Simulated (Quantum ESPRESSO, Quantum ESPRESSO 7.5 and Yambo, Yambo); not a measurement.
# MoSeS (2H monolayer (Janus)): G0W0 with Yambo, start to end

Aim: the G0W0 gap of MoSeS (2H monolayer (Janus)) on PBE, step by step.

Calculated with Quantum ESPRESSO 7.5 and Yambo 5.3.0; PBE and many-body steps on it, plane waves.

**What was measured.**

- Gap 1.755 eV: optical gap, A-exciton transition energy from PL; photoluminescence; 77 K; monolayer (exfoliated MoSe2 monolayer thermally sulfurized at 800 C) on SiO2/Si (“Lifetime of Excitons in Janus Monolayer MoSSe Prepared from Exfoliated MoSe2”, 2021, arxiv:2112.11211).

Report form: the programs' logs are mostly left out.

**1. Set-up**

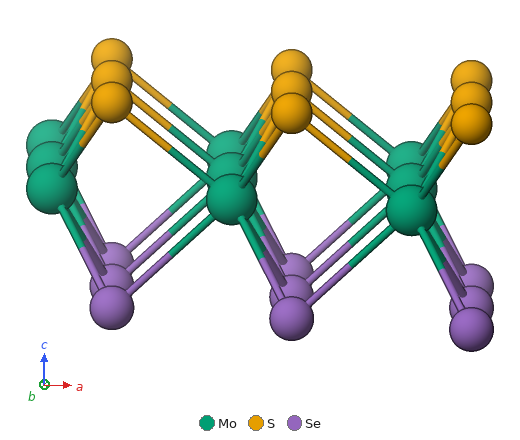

The cell as given, nearly edge on (molybdenum teal, sulfur orange, selenium purple). 3×3×1 cells are drawn.

The cell holds 3 atoms: 1 Mo, 1 S and 1 Se. Cell: a = 3.252 Å, b = 3.252 Å, c = 16.000 Å, α = 90.0°, β = 90.0°, γ = 120.0°. Vacuum lies along c.

The structure was relaxed with PBE. The runs that relaxed it are not among those shown.

**2. Ground state**

This step: Quantum ESPRESSO 7.5; DFT, PBE, plane waves, norm-conserving pseudopotentials.

The ground-state density comes first.

Input file pw.in:

```
&control
  calculation = 'scf'
  prefix = 'x'
  outdir = 'o'
  pseudo_dir = 'pseudo'
/
&system
  ibrav = 0
  nat = 3
  ntyp = 3
  ecutwfc = 104.0
  nbnd = 27
  force_symmorphic = .true.
/
&electrons
  conv_thr = 1e-10
  electron_maxstep = 80
  mixing_beta = 0.5
/
ATOMIC_SPECIES
  Mo 95.95 Mo.upf
  S 32.06 S.upf
  Se 78.971 Se.upf
CELL_PARAMETERS angstrom
  3.2520934901 -0.0000000000 0.0000000000
  -1.6260467450 2.8163955779 0.0000000000
  0.0000000000 0.0000000000 16.0000000000
ATOMIC_POSITIONS crystal
  Mo 0.3333333333 0.6666666667 0.5036921171
  S 0.6666666667 0.3333333333 0.5991880255
  Se 0.6666666667 0.3333333333 0.3971198574
K_POINTS automatic
  12 12 1 0 0 0
```

The run is started by

```sh
OMP_NUM_THREADS=1 mpirun -n 8 pw.x -nk 8 -in pw.in > pw.out
```

It took 18 s on 8 MPI ranks of Intel Xeon 6975P-C (Granite Rapids), shared host; peak memory 1.4 GiB; 2.4 min of CPU time.

This step gave:

* total energy: -11419.6235 eV
* gap: 1.560 eV
* k of the valence top: 0, 0, 0
* k of the conduction bottom: 0.3333, 0.3333, 0
* least direct gap: 1.566 eV

The gap is indirect, with the least direct gap 0.006 eV higher.

**3. Bands along the symmetry lines**

Levels along a band path, at the cheap level, show where the edges lie and whether the meshes to come will hold them.

Input file pw.in:

```
&control
  calculation = 'bands'
  prefix = 'x'
  outdir = 'o'
  pseudo_dir = 'pseudo'
/
&system
  ibrav = 0
  nat = 3
  ntyp = 3
  ecutwfc = 104.0
  nbnd = 28
  force_symmorphic = .true.
/
&electrons
  conv_thr = 1e-9
  electron_maxstep = 80
  diago_full_acc = .true.
  diago_thr_init = 5e-6
/
ATOMIC_SPECIES
  Mo 95.95 Mo.upf
  S 32.06 S.upf
  Se 78.971 Se.upf
CELL_PARAMETERS angstrom
  3.2520934901 -0.0000000000 0.0000000000
  -1.6260467450 2.8163955779 0.0000000000
  0.0000000000 0.0000000000 16.0000000000
ATOMIC_POSITIONS crystal
  Mo 0.3333333333 0.6666666667 0.5036921171
  S 0.6666666667 0.3333333333 0.5991880255
  Se 0.6666666667 0.3333333333 0.3971198574
K_POINTS crystal
  25
  0.00000000 0.00000000 0.00000000 1
  0.06250000 0.00000000 0.00000000 1
  0.12500000 0.00000000 0.00000000 1
  0.18750000 0.00000000 0.00000000 1
  0.25000000 0.00000000 0.00000000 1
  0.31250000 0.00000000 0.00000000 1
  0.37500000 0.00000000 0.00000000 1
  0.43750000 0.00000000 0.00000000 1
  0.50000000 0.00000000 0.00000000 1
  0.47916667 0.04166667 0.00000000 1
  0.45833333 0.08333333 0.00000000 1
  0.43750000 0.12500000 0.00000000 1
  0.41666666 0.16666666 0.00000000 1
  0.39583333 0.20833333 0.00000000 1
  0.37500000 0.25000000 0.00000000 1
  0.35416666 0.29166666 0.00000000 1
  0.33333333 0.33333333 0.00000000 1
  0.29166666 0.29166666 0.00000000 1
  0.25000000 0.25000000 0.00000000 1
  0.20833333 0.20833333 0.00000000 1
  0.16666666 0.16666666 0.00000000 1
  0.12500000 0.12500000 0.00000000 1
  0.08333333 0.08333333 0.00000000 1
  0.04166667 0.04166667 0.00000000 1
  0.00000000 0.00000000 0.00000000 1
```

It took 6.5 s on 8 MPI ranks; peak memory 1.1 GiB; 51 s of CPU time.

Numbers from this step:

```
gap                        : 1.560 eV
k of the valence top       : 0, 0, 0
k of the conduction bottom : 0.3333, 0.3333, 0
least direct gap           : 1.566 eV
```

The gap is 1.560 eV, as in the run before at this level.

Electronic bands along the path, in eV, zero at the top of the highest filled band:

```
point  band 19  band 20  band 21  band 22  band 23  band 24  band 25  band 26
    Γ    -1.88    -1.19    -1.19     0.00     2.80     2.80     3.13     3.13
    M    -2.95    -1.86    -0.76    -0.61     2.07     2.49     3.68     4.16
    K    -3.45    -2.87    -2.09    -0.01     1.56     2.84     3.30     4.59
    Γ    -1.88    -1.19    -1.19     0.00     2.80     2.80     3.13     3.13
```

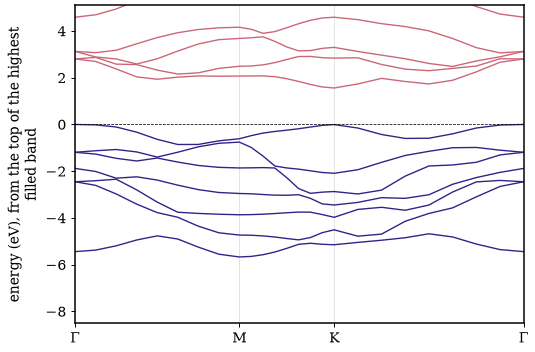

Electronic bands along the path; lines of filled and empty bands in two colours.

**4. Empty states on the mesh, 6×6×1 mesh, 90 bands**

The sums over transitions need many empty states on a uniform mesh; this step solves for them.

Input file pw.in:

```
&control
  calculation = 'nscf'
  prefix = 'x'
  outdir = 'o'
  pseudo_dir = 'pseudo'
/
&system
  ibrav = 0
  nat = 3
  ntyp = 3
  ecutwfc = 104.0
  nbnd = 90
  force_symmorphic = .true.
/
&electrons
  conv_thr = 1e-9
  electron_maxstep = 80
  diago_full_acc = .true.
  diago_thr_init = 5e-6
/
ATOMIC_SPECIES
  Mo 95.95 Mo.upf
  S 32.06 S.upf
  Se 78.971 Se.upf
CELL_PARAMETERS angstrom
  3.2520934901 -0.0000000000 0.0000000000
  -1.6260467450 2.8163955779 0.0000000000
  0.0000000000 0.0000000000 16.0000000000
ATOMIC_POSITIONS crystal
  Mo 0.3333333333 0.6666666667 0.5036921171
  S 0.6666666667 0.3333333333 0.5991880255
  Se 0.6666666667 0.3333333333 0.3971198574
K_POINTS automatic
  6 6 1 0 0 0
```

The run is started by

```sh
OMP_NUM_THREADS=1 mpirun -n 8 pw.x -nk 4 -in pw.in > pw.out
```

The job ended after 8.4 s (8 MPI ranks; peak memory 1.1 GiB).

This step gave:

| Item | Value |
| --- | --- |
| gap | 1.560 eV |
| k of the valence top | 0, 0, 0 |
| k of the conduction bottom | 0.3333, 0.3333, 0 |
| least direct gap | 1.566 eV |
| k points computed | 7 |
| lowest point of the top converged band, above the valence top | 31.52 eV |

On this mesh the gap is 1.560 eV.

**5. Conversion and set-up**

This step: Yambo 5.3.0; conversion and set-up on PBE, plane waves, norm-conserving pseudopotentials.

The states are converted to the many-body program's format and the q mesh is built.

The run is started by

```sh
(cd o/x.save; p2y > p2y.log; mv SAVE ../..); yambo > setup.log
```

**6. Screening and self-energy, 6×6×1 mesh, 90 bands, screening to 108.8 eV**

G0W0 replaces the xc potential by the self-energy, built once from these orbitals. Only a window of levels is corrected, while the sums run over the empty bands that the input names.

This step: G0W0 on PBE, plane waves, norm-conserving pseudopotentials.

Input file gw1.in:

```
HF_and_locXC
gw0
dyson
ppa
em1d
rim_cut
rim_w
RandQpts= 3000000
RandGvec= 100 RL
CUTGeo= "slab z"
RandGvecW= 9 RL
EXXRLvcs= 104 Ry
VXCRLvcs= 416 Ry
Chimod= "HARTREE"
% BndsRnXp
 1 | 90 |
%
NGsBlkXp= 8 Ry
% LongDrXp
 1 | 1 | 0 |
%
% GbndRnge
 1 | 90 |
%
DysSolver= "n"
ExtendOut
PPAPntXp= 27.21138 eV
% QPkrange
 1 | 1 | 21 | 24 |
 7 | 7 | 21 | 24 |
%
```

The run is started by

```sh
OMP_NUM_THREADS=2 mpirun -n 4 yambo -F gw1.in -J gw1 -C gw1 > gw1.log
```

Numbers from this step:

* G0W0 gap on the points computed: 2.430 eV
* starting gap on the mesh: 1.560 eV
* k of the valence top: 0.3333, 0.3333, 0
* k of the conduction bottom: 0.3333, 0.3333, 0
* least direct G0W0 gap on the computed points: 2.430 eV
* Z at the valence top: 0.7376
* Z at the conduction bottom: 0.7319

The gap on the mesh goes from 1.56 eV to 2.43 eV, a correction of +0.87 eV.

Limits: finite bands, cutoff and mesh; no spin-orbit coupling. v1 is the top filled band, c1 the lowest empty one. The levels before and after the correction (eV, zero at the valence-band top of each column):

```csv
,conduction bottom,valence top
Kohn-Sham,1.56,0.00
G0W0,2.43,0.00
```

```csv
,level,energy (eV)
Kohn-Sham,(0.333 0.333 0) v2,-2.089
Kohn-Sham,(0.333 0.333 0) v1,-0.006
Kohn-Sham,(0.333 0.333 0) c1,1.560
Kohn-Sham,(0.333 0.333 0) c2,2.838
G0W0,(0.333 0.333 0) v2,-2.567
G0W0,(0.333 0.333 0) v1,0.000
G0W0,(0.333 0.333 0) c1,2.430
G0W0,(0.333 0.333 0) c2,3.621
```

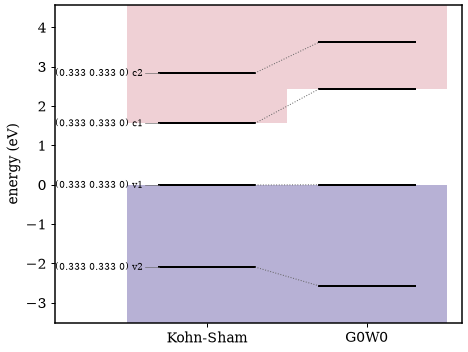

Levels before and after the correction. Shaded: valence and conduction bands.

**7. Where the time went**

Times are wall times on the hardware named with each run, good to a factor of about two.

| step | time | memory (GiB) |
| --- | --- | --- |
| ground state | 18 s | 1.4 |
| bands along the symmetry lines | 6.5 s | 1.1 |
| empty states on the mesh | 8.4 s | 1.1 |

**8. Results**

| Quantity | Value |
| --- | --- |
| PBE gap | 1.56 eV, indirect (only 6 meV under the direct gap) |
| G0W0 gap on the mesh | 2.43 eV |
| GW settings | 6×6×1 mesh, 90 bands, screening to 108.8 eV, Godby-Needs plasmon pole |
| known limits | not at the basis limit; no spin-orbit coupling |

G0W0 moves the gap on the mesh from 1.56 eV to 2.43 eV (+0.87 eV), with Z of 0.74 and 0.73 at the edges. Only 2 of the mesh's irreducible points were corrected, so a valley elsewhere could overtake. The dearest step here is «screening and self-energy». Against experiment, by G0W0@PBE: the direct gap of 2.43 eV lies +0.68 eV from the measured 1.755 eV (exciton, 77 K, on SiO2/Si, 2021). An exciton line or allowed optical edge lies below the quasiparticle gap by the binding energy; a forbidden edge can push the onset above it. The computed sheet is free-standing; a substrate or cover screens it further and lowers both gap and binding, while the exciton line moves little. The calculation has static nuclei and no excitons; a measured gap holds zero-point and thermal motion, which mostly lowers it. Bands and cutoff are finite, so the gap is not at the basis limit. The miss can reach some tenths of an eV and take either sign; the mesh is an error of its own. In the G0W0 run levels were corrected at 2 k points alone, so a gap called «on the mesh» is the least over those, and an edge elsewhere would be missed. The many-body steps are scalar-relativistic: spin-orbit coupling is not in them.

[Paths, hosts, dates, memory and timing lines, banners, echoed tables and standing remarks are left out of the program output.]

[Logs are printed without paths, hosts, clocks, repeated set-up lines and the standing remarks that a program may print on its own settings, such as how far it seeks lower states.]

[Runs of the session that timed out or met a known fault of the program may be left out.]

[Hosts, paths, dates, database ids (printed as entryN), source tags and the programs' standing remarks are cut or masked in the printed files.]
